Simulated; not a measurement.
**Pt_Al in AlN (F-43m), charge +1**

One charge state (+1) of a substitutional impurity in AlN (F-43m), run in a cell of 54 host atoms with 1 Al taken out and 1 Pt put in.

Method: plane-wave PAW DFT, r2SCAN; relaxation and single points of a defect supercell at fixed charge in a uniform background.

### 1. Set-up

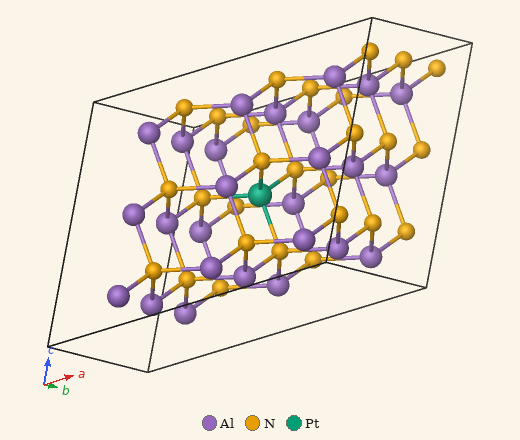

The starting structure, seen slightly off an axis (aluminium purple, nitrogen orange, platinum teal).

The cell holds 54 atoms: 26 Al, 27 N and 1 Pt. Cell: a = 9.269 Å, b = 9.269 Å, c = 9.269 Å, α = 60.0°, β = 60.0°, γ = 60.0°. It derives from AlN (space group F-43m). Nearest the centre at fractional (0.333, 0.667, 0.667): Pt35 at 0.00 Å, N34 at 1.89 Å, N30 at 1.89 Å, N18 at 1.89 Å, N36 at 1.89 Å, Al23 at 3.09 Å, Al31 at 3.09 Å, Al5 at 3.09 Å. The cell carries charge +1.

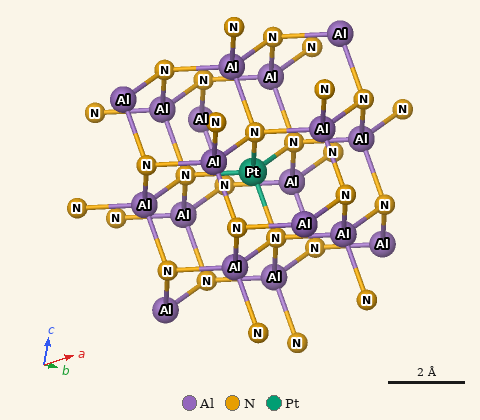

The atoms within 5 Å of the centre.

As a file:

```xyz
54
Lattice="0.0000 6.5542 6.5542 6.5542 0.0000 6.5542 6.5542 6.5542 0.0000" Properties=species:S:1:pos:R:3 pbc="T T T"
Al    0.0000    0.0000    0.0000
N     1.0924    1.0924    1.0924
Al    2.1847    2.1847    0.0000
N     3.2771    3.2771    1.0924
Al    4.3695    4.3695    0.0000
N     5.4618    5.4618    1.0924
Al    2.1847    0.0000    2.1847
N     3.2771    1.0924    3.2771
Al    4.3695    2.1847    2.1847
N     5.4618    3.2771    3.2771
Al    6.5542    4.3695    2.1847
N     7.6466    5.4618    3.2771
Al    4.3695    0.0000    4.3695
N     5.4618    1.0924    5.4618
Al    6.5542    2.1847    4.3695
N     7.6466    3.2771    5.4618
Al    8.7389    4.3695    4.3695
N     9.8313    5.4618    5.4618
Al    0.0000    2.1847    2.1847
N     1.0924    3.2771    3.2771
Al    2.1847    4.3695    2.1847
N     3.2771    5.4618    3.2771
Al    4.3695    6.5542    2.1847
N     5.4618    7.6466    3.2771
Al    2.1847    2.1847    4.3695
N     3.2771    3.2771    5.4618
Al    4.3695    4.3695    4.3695
N     5.4618    5.4618    5.4618
Al    6.5542    6.5542    4.3695
N     7.6466    7.6466    5.4618
Al    4.3695    2.1847    6.5542
N     5.4618    3.2771    7.6466
Al    6.5542    4.3695    6.5542
N     7.6466    5.4618    7.6466
Pt    8.7389    6.5542    6.5542
N     9.8313    7.6466    7.6466
Al    0.0000    4.3695    4.3695
N     1.0924    5.4618    5.4618
Al    2.1847    6.5542    4.3695
N     3.2771    7.6466    5.4618
Al    4.3695    8.7389    4.3695
N     5.4618    9.8313    5.4618
Al    2.1847    4.3695    6.5542
N     3.2771    5.4618    7.6466
Al    4.3695    6.5542    6.5542
N     5.4618    7.6466    7.6466
Al    6.5542    8.7389    6.5542
N     7.6466    9.8313    7.6466
Al    4.3695    4.3695    8.7389
N     5.4618    5.4618    9.8313
Al    6.5542    6.5542    8.7389
N     7.6466    7.6466    9.8313
Al    8.7389    8.7389    8.7389
N     9.8313    9.8313    9.8313
```

The host's dielectric constants go in as inputs: 4.64 for the electrons alone, 8.51 with the ions, computed on the host (DFPT, PBEsol, on the r2SCAN cell), and a cell off the functional's own equilibrium shifts the ionic part.

The cell's shortest repeat is 9.3 Å.

Spin is on, and the cell's moment is fixed at 2 μB.

### 2. Geometry, r2SCAN

Each atom starts 0.05 Å or so off its site in a random direction: a symmetric start keeps its symmetry, and would miss off-centre moves and Jahn–Teller distortions. Forces are taken at one point at (¼, ¼, ¼). The cell holds 1 electron fewer than the neutral one, with a uniform background that keeps it neutral on the whole. The moment is locked at 2 μB to get this spin state; other moments, where tried, are runs of their own.

Input file qp1_M2.relax/input.yaml:

```yaml
crystal:
  lattice:
    - [0.0, 2.18472995, 2.18472995]
    - [2.18472995, 0.0, 2.18472995]
    - [2.18472995, 2.18472995, 0.0]
  atoms:
    - { symbol: Al, position: [0.0, 0.0, 0.0] }
    - { symbol: "N", position: [0.25, 0.25, 0.25] }
  supercell: [3, 3, 3]
  defects: [{ substitution: { at: 34, symbol: Pt } }]
total_charge: 1
basis:
  ecutwfc: 500
  xc_grid: 2
hamiltonian:
  xc: r2scan
  pseudopotentials: { kind: paw, paw: { folder: soft_1 } }
kpoints:
  mp_grid: { grid: [1, 1, 1], shift: [0.25, 0.25, 0.25] }
magnetization:
  spin_polarized: true
  initial_magnetization: 2
  spin_locking: { lock_magnetization: hard }
scf:
  occupations: { method: fixed }
  max_iter: 60
output:
  forces: true
  charged_corrections: { epsilon: 4.64, static_epsilon: 8.51 }
relax:
  f_tol: 0.02
  max_steps: 80
  random_displacement: { amplitude: 0.05, seed: 2744 }
checkpoint:
  write: "../qp1_M2.relax.run"
  compress: false
  write_wavefunctions: true
  write_every: 100000
```

On the command line:

```console
$ dft run input.yaml --threads 4 --pin off --max-ram 7536MiB --backend cpu --events-out ev --progress --plain --runs-dir out
```

Numbers of over 12 decimals in the logs are rounded to 6 here.

The log of the run:

```text
[... repeated set-up lines and file paths are left out, and long positions are rounded to six places ...]
Warning: This run holds its total moment fixed (magnetization.spin_locking.lock_magnetization: hard) and mixes its density by anderson or broyden (scf.mixing.algorithm, typed or taken by auto). [...]
Engine: dft, aarch64-unknown-linux-gnu
Pseudopotentials: kind: paw
Pseudopotential: Al, paw, valence charge 3, recommended cutoff 500 eV (meta_gga), soft_1/Al.paw
Pseudopotential: N, paw, valence charge 5, recommended cutoff 500 eV (meta_gga), soft_1/N.paw
Pseudopotential: Pt, paw, valence charge 18, recommended cutoff 500 eV (meta_gga), soft_1/Pt.paw
Functional definition: r2SCAN
  parameter k0 = 0.174
  parameter k1 = 0.065
  parameter a1 = 4.9479
  exchange = r2scan_x(k0 = k0, k1 = k1, a1 = a1)
  correlation = r2scan_c
Crystal: 54 atoms, lattice volume = 563.102 Å³
Basis set: ecut = 500 eV, 14331 PW (Γ), exchange–correlation on 144×144×144 points (8 copies of the dense FFT grid, shifted against one another)
Bands: 170, of which v1, the nominal top of the filled ones, is band 115 counted from 1 (114 counted from 0)
Symmetry: 1 space group operations
k-points: 1
Non-local potential: Al, projectors of the file, l = 0: 2, l = 1: 2, l = 2: 1
Non-local potential: N, projectors of the file, l = 0: 2, l = 1: 2, l = 2: 1
Non-local potential: Pt, projectors of the file, l = 0: 3, l = 1: 2, l = 2: 2, l = 3: 1
PAW form: soft (Blöchl's): semilocal exchange-correlation on the pseudo side does not see the compensation charge
PAW frozen core: Al, regenerated for the run's functional (the file was generated under x = pbe(κ = 0.804, μ = 0.219515), c = pbe(β = 0.066725))
PAW frozen core: N, regenerated for the run's functional (the file was generated under x = pbe(κ = 0.804, μ = 0.219515), c = pbe(β = 0.066725))
PAW frozen core: Pt, regenerated for the run's functional (the file was generated under x = pbe(κ = 0.804, μ = 0.219515), c = pbe(β = 0.066725))
PAW one-centre angular grid: Al, 302 points (default); XC on 160 Gauss nodes
PAW one-centre angular grid: N, 302 points (default); XC on 160 Gauss nodes
PAW one-centre angular grid: Pt, 590 points (default); XC on 160 Gauss nodes
Initial density: superposition of atomic densities (chi_scale 0.1, normalization cell, long waves kept (reshape's long-wave potential 0.02 eV rms))
Starting moments: Σ|m| = 2 μB on 54 of 54 sites
Initial wavefunctions: pseudopotential atomic-orbital guess
Functional: x = r2scan, c = r2scan; τ floored in thin density (d = 2e-4 eV/Å³)
SCF iter   1: F=—  HF=-37093.716063 eV  |F-HF|=—  |Δ(HF+E_count)|=         —  Δρ=7.46e-2 (↑7.00e-2 ↓7.46e-2)  dr2=1.46e2  dr2_τ=4.05e0  dr2_m=5.46e-1  M=2.000 μB ∫|m|=2.012 μB  β_m=1.20  ethr=3.10e-3  ⟨swp⟩=5.0  Hψ=1072  notcnv=0  defer=104
preconditioner: auto → Resta (q_TF=auto, 2.350 Å⁻¹)  ε∞=3.4  [insulator: Δε(μ)=0.182 eV  Ē_g=15.103 eV  n_scr=136 (ndim 8)  ℏωp=23.3 eV  f_vac=0.000  ε∞_Penn≈3.4]
spin=Collinear: Resta preconditioning applied to the charge; magnetization (m = ρ↑ − ρ↓) channel mixes plain (no charge-response kernel on spin).
SCF iter   2: F=—  HF=-37065.292200 eV  |F-HF|=—  |Δ(HF+E_count)|=    2.84e1  Δρ=3.69e-2 (↑3.69e-2 ↓3.61e-2)  dr2=3.70e1  dr2_τ=4.04e-1  dr2_m=2.07e-2  M=2.000 μB ∫|m|=2.089 μB  β_m=1.20  ethr=3.10e-3  ⟨swp⟩=3.0  Hψ=596  notcnv=0  defer=105  κ⁻¹=1.0e0(r=1)
SCF iter   3: F=—  HF=-37060.865340 eV  |F-HF|=—  |Δ(HF+E_count)|=    4.43e0  Δρ=1.87e-2 (↑1.86e-2 ↓1.87e-2)  dr2=5.35e0  dr2_τ=5.25e-2  dr2_m=3.90e-3  M=2.000 μB ∫|m|=2.109 μB  β_m=1.20  ethr=3.10e-3  ⟨swp⟩=2.0  Hψ=580  notcnv=0  defer=105  κ⁻¹=6.6e-2(r=2)
SCF iter   4: F=—  HF=-37061.322177 eV  |F-HF|=—  |Δ(HF+E_count)|=   4.57e-1  Δρ=1.21e-2 (↑1.21e-2 ↓1.20e-2)  dr2=1.72e0  dr2_τ=2.47e-2  dr2_m=1.87e-3  M=2.000 μB ∫|m|=2.119 μB  β_m=1.20  ethr=2.32e-3  ⟨swp⟩=2.0  Hψ=361  notcnv=0  defer=103  κ⁻¹=9.0e-3(r=3)
SCF iter   5: F=—  HF=-37061.498847 eV  |F-HF|=—  |Δ(HF+E_count)|=   1.77e-1  Δρ=3.97e-3 (↑3.94e-3 ↓3.97e-3)  dr2=2.02e-1  dr2_τ=3.71e-3  dr2_m=5.49e-4  M=2.000 μB ∫|m|=2.113 μB  β_m=1.20  ethr=7.50e-4  ⟨swp⟩=2.0  Hψ=249  notcnv=0  defer=105  κ⁻¹=1.1e-3(r=4)
SCF iter   6: F=—  HF=-37061.518462 eV  |F-HF|=—  |Δ(HF+E_count)|=   1.96e-2  Δρ=1.00e-3 (↑1.00e-3 ↓9.63e-4)  dr2=1.24e-2  dr2_τ=3.49e-4  dr2_m=5.34e-4  M=2.000 μB ∫|m|=2.112 μB  β_m=1.20  ethr=8.77e-5  ⟨swp⟩=2.5  Hψ=415  notcnv=0  defer=106  κ⁻¹=2.6e-4(r=5)
SCF iter   7: F=—  HF=-37061.522453 eV  |F-HF|=—  |Δ(HF+E_count)|=   3.99e-3  Δρ=6.81e-4 (↑6.66e-4 ↓6.81e-4)  dr2=5.09e-3  dr2_τ=1.03e-4  dr2_m=3.89e-5  M=2.000 μB ∫|m|=2.111 μB  β_m=1.20  ethr=5.40e-6  ⟨swp⟩=2.0  Hψ=355  notcnv=0  defer=106  κ⁻¹=3.3e-5(r=6)
SCF iter   8: F=—  HF=-37061.523282 eV  |F-HF|=—  |Δ(HF+E_count)|=   8.30e-4  Δρ=3.47e-4 (↑3.45e-4 ↓3.47e-4)  dr2=1.38e-3  dr2_τ=2.59e-5  dr2_m=1.72e-5  M=2.000 μB ∫|m|=2.112 μB  β_m=1.20  ethr=2.21e-6  ⟨swp⟩=2.0  Hψ=424  notcnv=0  defer=106  κ⁻¹=9.4e-6(r=7)
SCF iter   9: F=—  HF=-37061.523778 eV  |F-HF|=—  |Δ(HF+E_count)|=   4.95e-4  Δρ=1.10e-4 (↑9.78e-5 ↓1.10e-4)  dr2=1.78e-4  dr2_τ=2.20e-6  dr2_m=9.91e-7  M=2.000 μB ∫|m|=2.111 μB  β_m=1.20  ethr=6.00e-7  ⟨swp⟩=2.0  Hψ=475  notcnv=0  defer=106  κ⁻¹=9.5e-7(r=8)
SCF iter  10: F=—  HF=-37061.523822 eV  |F-HF|=—  |Δ(HF+E_count)|=   4.43e-5  Δρ=4.10e-5 (↑3.89e-5 ↓4.10e-5)  dr2=2.62e-5  dr2_τ=4.01e-7  dr2_m=8.54e-7  M=2.000 μB ∫|m|=2.111 μB  β_m=1.20  ethr=7.73e-8  ⟨swp⟩=2.0  Hψ=469  notcnv=0  defer=106  κ⁻¹=6.3e-7(r=8)
SCF iter  11: F=—  HF=-37061.523824 eV  |F-HF|=—  |Δ(HF+E_count)|=   1.66e-6  Δρ=2.76e-5 (↑2.76e-5 ↓2.26e-5)  dr2=8.69e-6  dr2_τ=1.79e-7  dr2_m=3.00e-7  M=2.000 μB ∫|m|=2.111 μB  β_m=1.20  ethr=4.35e-9  ⟨swp⟩=3.5  Hψ=892  notcnv=0  κ⁻¹=2.2e-6(r=8)
SCF iter  12: F=-37061.523823 eV  HF=-37061.523823 eV  |F-HF|=3.34e-7  |Δ(HF+E_count)|=   7.13e-7  Δρ=2.00e-5 (↑2.00e-5 ↓1.59e-5)  dr2=3.70e-6  dr2_τ=5.32e-8  dr2_m=4.50e-8  M=2.000 μB ∫|m|=2.111 μB  ethr=3.78e-9  ⟨swp⟩=3.0  Hψ=808  notcnv=0
SCF 1 converged in 12 iterations: F = -37061.523823 eV  dr2 = 3.70e-6
  greatest PAW one-centre occupation: 1.000 electrons in one spin orbital (limit 2), on the Pt atom at site 34 (counted from 0), in its partial waves of l = 0
relax step   1: F+E_penalty+E_count = -37061.52382257 eV  Δ(F+E_penalty+E_count) = +0.000e0 eV  max|allowed force component| = 3.941e0 eV/Å  Δτ_max = 0.0000 Å  (12 SCF iters, dr2 threshold 1.00e-5 eV, accepted)
[... the SCF cycles and remarks between the steps are left out from here to the last step ...]
[...]
SCF iter   5: F=—  HF=-37064.723722 eV  |F-HF|=—  |Δ(HF+E_count)|=   1.05e-4  Δρ=3.98e-5 (↑3.73e-5 ↓3.98e-5)  dr2=1.82e-5  dr2_τ=3.63e-7  dr2_m=1.67e-6  M=2.000 μB ∫|m|=2.117 μB  β_m=1.20  ethr=9.51e-8  ⟨swp⟩=2.0  Hψ=472  notcnv=0  defer=98  κ⁻¹=1.5e-3(r=4)
SCF iter   6: F=—  HF=-37064.723455 eV  |F-HF|=—  |Δ(HF+E_count)|=   2.67e-4  Δρ=2.43e-5 (↑2.43e-5 ↓1.96e-5)  dr2=5.77e-6  dr2_τ=9.11e-8  dr2_m=3.78e-7  M=2.000 μB ∫|m|=2.118 μB  β_m=1.20  ethr=7.93e-9  ⟨swp⟩=2.0  Hψ=472  notcnv=0  defer=98  κ⁻¹=1.3e-3(r=5)
SCF iter   7: F=—  HF=-37064.723456 eV  |F-HF|=—  |Δ(HF+E_count)|=   9.05e-7  Δρ=1.07e-5 (↑1.07e-5 ↓9.30e-6)  dr2=9.97e-7  dr2_τ=2.04e-8  dr2_m=4.99e-8  M=2.000 μB ∫|m|=2.118 μB  β_m=1.20  ethr=2.51e-9  ⟨swp⟩=2.0  Hψ=472  notcnv=0  defer=98  κ⁻¹=4.2e-4(r=6)
SCF iter   8: F=—  HF=-37064.723456 eV  |F-HF|=—  |Δ(HF+E_count)|=   5.24e-7  Δρ=4.70e-6 (↑4.44e-6 ↓4.70e-6)  dr2=2.38e-7  dr2_τ=5.14e-9  dr2_m=1.35e-8  M=2.000 μB ∫|m|=2.118 μB  β_m=1.20  ethr=4.33e-10  ⟨swp⟩=2.0  Hψ=472  notcnv=0  defer=98  κ⁻¹=1.1e-4(r=7)
SCF iter   9: F=—  HF=-37064.723457 eV  |F-HF|=—  |Δ(HF+E_count)|=   1.58e-7  Δρ=2.73e-6 (↑2.73e-6 ↓2.57e-6)  dr2=8.43e-8  dr2_τ=1.85e-9  dr2_m=7.65e-9  M=2.000 μB ∫|m|=2.118 μB  β_m=1.20  ethr=4.35e-11  ⟨swp⟩=4.0  Hψ=893  notcnv=0  κ⁻¹=3.6e-5(r=8)
SCF iter  10: F=—  HF=-37064.723457 eV  |F-HF|=—  |Δ(HF+E_count)|=   5.71e-8  Δρ=1.56e-6 (↑1.43e-6 ↓1.56e-6)  dr2=2.65e-8  dr2_τ=6.24e-10  dr2_m=2.68e-9  M=2.000 μB ∫|m|=2.118 μB  β_m=1.20  ethr=3.67e-11  ⟨swp⟩=3.5  Hψ=809  notcnv=0  κ⁻¹=3.1e-5(r=8)
SCF iter  11: F=-37064.723457 eV  HF=-37064.723457 eV  |F-HF|=2.00e-9  |Δ(HF+E_count)|=   2.57e-8  Δρ=6.40e-7 (↑6.40e-7 ↓5.90e-7)  dr2=5.26e-9  dr2_τ=9.58e-11  dr2_m=3.72e-10  M=2.000 μB ∫|m|=2.118 μB  ethr=1.15e-11  ⟨swp⟩=3.0  Hψ=808  notcnv=0
SCF 18 converged in 11 iterations: F = -37064.723457 eV  dr2 = 5.26e-9
relax step  18: F+E_penalty+E_count = -37064.72345662 eV  Δ(F+E_penalty+E_count) = -1.633e-4 eV  max|allowed force component| = 1.308e-2 eV/Å  Δτ_max = 0.0060 Å  (11 SCF iters, accepted)
NSCF: frozen V_eff on 1 k-points
the band table was solved once a step of the walk had ended and its energy, with any forces and stress, was formed, with the checks that follow a solve (1862 applications of the Hamiltonian). They found nothing against the state; [...]
iter 1 solved again at ethr=2.28e-12 eV; its pass at ethr=3.10e-3 eV (dr2=5.24e-9 eV) is discarded
SCF iter   1: F=—  HF=-37064.723457 eV  |F-HF|=—  |Δ(HF+E_count)|=         —  Δρ=6.40e-7 (↑6.40e-7 ↓5.90e-7)  dr2=5.26e-9  dr2_τ=9.59e-11  dr2_m=3.73e-10  M=2.000 μB ∫|m|=2.118 μB  β_m=1.20  ethr=2.28e-12  ⟨swp⟩=2.0  Hψ=1176  notcnv=0
SCF iter   2: F=-37064.723457 eV  HF=-37064.723457 eV  |F-HF|=1.23e-9  |Δ(HF+E_count)|=   1.99e-9  Δρ=4.72e-7 (↑4.72e-7 ↓3.97e-7)  dr2=3.14e-9  dr2_τ=3.61e-11  dr2_m=1.02e-10  M=2.000 μB ∫|m|=2.118 μB  ethr=2.28e-12  ⟨swp⟩=2.0  Hψ=578  notcnv=0
SCF 19 converged in 2 iterations: F = -37064.723457 eV  dr2 = 3.14e-9
NSCF: frozen V_eff on 1 k-points
the band table was solved once a step of the walk had ended and its energy, with any forces and stress, was formed, with the checks that follow a solve (1329 applications of the Hamiltonian). They found nothing against the state; [...]
SCF converged after 2 iterations
Stability not checked: this state was not tested for a lower state beside it, because the mixer in use, unlike msr1, does not test its closes by its own steps (another_mixer; see scf.mixing.algorithm and scf.lower_state_search)
Magnetization: 2.0000 μB (116.0000 up, 114.0000 down)
Absolute magnetization: 2.1210 μB (∫|ρ↑−ρ↓|, with the PAW one-centre terms)
Spin contamination: 0.0087 ħ² per cell (⟨S²⟩ above its minimum at these occupations)
Per-site moments (μB) at R_I (Å): [(8.799304474227485e-5, 0.778865), (-1.5154428601230302e-6, 0.777274), (6.733910778794713e-5, 0.778651), [... 51 left out ...]
Free energy (F): -37064.723457 eV
Harris-Foulkes:  -37064.723457 eV  (|F-HF|=1.23e-9)
Internal energy: -37064.723457 eV  (E = F + TS)
E sigma→0 (E₀):  -37064.723457 eV
Fermi energy:    8.346790 (↑ 8.346790, ↓ 7.328521) eV
--- Per-component energies (eV) ---
  E_band       = -44.240350
  E_kinetic    = 4822.168502
  E_local      = -8969.952959  (includes V_loc(G=0)·N_el)
  E_nonlocal   = 1373.666573
  E_hartree    = 3483.600013
  E_xc         = -2772.417244
  E_vxc        = -3432.841201  (∫ρ·V_xc dr)
  E_paw        = -25369.036982  (= ΣΔE_a)
  E_vpaw       = -991.648983  (= ΣTr[D̂ρ^β])
  E_aug_tail   = 0.000580  (compensation charges beyond the density's cutoff)
  E_vtau       = 187.167194  (kinetic-family band-sum trace: ∫τ·v_τ [+ j·A + Jᵃ·Aᵃ] dr)
  E_ewald      = -9630.159262
  E_core_change = -2.592677  (= ΣΔE_core)
  E_smearing   = -0.000000  (= −TS)
  E_closure    = 0.000000  (closes the sum)
  E_deformation_potential = 17.530857  (in the stress; not in F)
  Σ components = -37064.723457   (vs F -37064.723457, Δ=0.00e0)
--- Forces (eV/Å), atoms counted from 1 ---
  atom   1  Al    -0.00228126     0.00249048     0.00017159
  atom   2  N     -0.00042602     0.00271361     0.00289189
  [... 2 atoms left out ...]
  atom   5  Al     0.00246820    -0.00046441     0.01189854
  [... 7 atoms left out ...]
  atom  13  Al     0.00227304     0.01049356     0.00088197
  [... 4 atoms left out ...]
  atom  18  N     -0.00570750     0.00577463     0.00730151
  [... 4 atoms left out ...]
  atom  23  Al    -0.00184559    -0.00500811    -0.00309907
  [... 6 atoms left out ...]
  atom  30  N      0.00528312     0.01120544    -0.00510440
  atom  31  Al    -0.00019458    -0.00258246    -0.00213479
  [... 2 atoms left out ...]
  atom  34  N      0.00392116    -0.00608944     0.00254225
  atom  35  Pt     0.01015530    -0.01284286    -0.01209791
  atom  36  N     -0.00298416    -0.00097084    -0.00523458
  [... 16 atoms left out ...]
  atom  53  Al    -0.00040873     0.00002377     0.00006172
  [... 1 atom left out ...]
  max |Σ_I F_I| component: 1.30e-2 eV/Å
--- Charged-cell corrections in eV (Makov–Payne, q = +1.000 e, ε = 8.510) ---
  F (periodic)     = -37064.723457  (uncorrected; the corrections below are reported, never added to it)
  E_corr1          = +0.295917  (monopole, q²α_M/2εL)
  F Makov-Payne    = -37064.427540  (F + E_corr1; no measured alignment; for a localised charge, not one spread in a band: unchecked)
  no potential alignment in this run, which stands beside a crystal: run the host's input off dft write-host-input, and read the two finished runs by dft place-levels (neither reads a slab, a wire or a sheet, whose cell leaves a vacuum)
--- Band table (eV) ---
  k-point 0 ↑: bands = ["-93.3891", "-47.1044", "-47.0441", "-46.8181", [... 162 left out ...] "18.4882", "18.5300", "18.5731", "19.1507"]
  k-point 0 ↓: bands = ["-92.8546", "-46.5788", "-46.4472", "-46.0051", [... 162 left out ...] "18.5392", "18.5789", "18.6439", "19.1854"]
--- Relaxed structure (18 steps of the walk, 16 accepted, 0 SCFs on fresh bases) ---
  F+E_penalty+E_count = -37064.72345662 eV   max|allowed force component| = 1.308e-2 eV/Å
  atoms:
    - { symbol: Al, position: [-0.000445, 0.000247, 0.000638] }
    - { symbol: N, position: [0.083654, 0.083282, 0.083793] }
    [... 2 atoms left out ...]
    - { symbol: Al, position: [-0.002634, 0.005643, 0.666512] }
    [... 7 atoms left out ...]
    - { symbol: Al, position: [-0.002740, 0.663646, 0.009510] }
    [... 4 atoms left out ...]
    - { symbol: N, position: [0.060719, 0.754042, 0.763037] }
    [... 4 atoms left out ...]
    - { symbol: Al, position: [0.331344, 0.006229, 0.664368] }
    [... 6 atoms left out ...]
    - { symbol: N, position: [0.421411, 0.398947, 0.752465] }
    - { symbol: Al, position: [0.331617, 0.666883, 0.002582] }
    [... 2 atoms left out ...]
    - { symbol: N, position: [0.430621, 0.752627, 0.394205] }
    - { symbol: Pt, position: [0.329338, 0.664546, 0.661113] }
    - { symbol: N, position: [0.421255, 0.759653, 0.754317] }
    [... 16 atoms left out ...]
    - { symbol: Al, position: [0.669529, 0.666825, 0.664585] }
    [... 1 atom left out ...]
```

Elapsed: 6.3 min, on 4 threads of Arm Neoverse V1, shared host; peak memory 1.9 GiB.

(Continued in part 2 of 2.)

[Logs are printed without paths, hosts, clocks, repeated set-up lines and the standing remarks that a program may print on its own settings, such as how far it seeks lower states.]

[Hosts, paths, dates, database ids (printed as entryN), source tags and the programs' standing remarks are cut or masked in the printed files.]

[A defect's name tells the site on which it was built; relaxed atoms can leave that site.]

[For some hosts the program warned that the k-mesh of the response run may be too coarse for force constants and the static dielectric constant; such warnings are not shown here.]
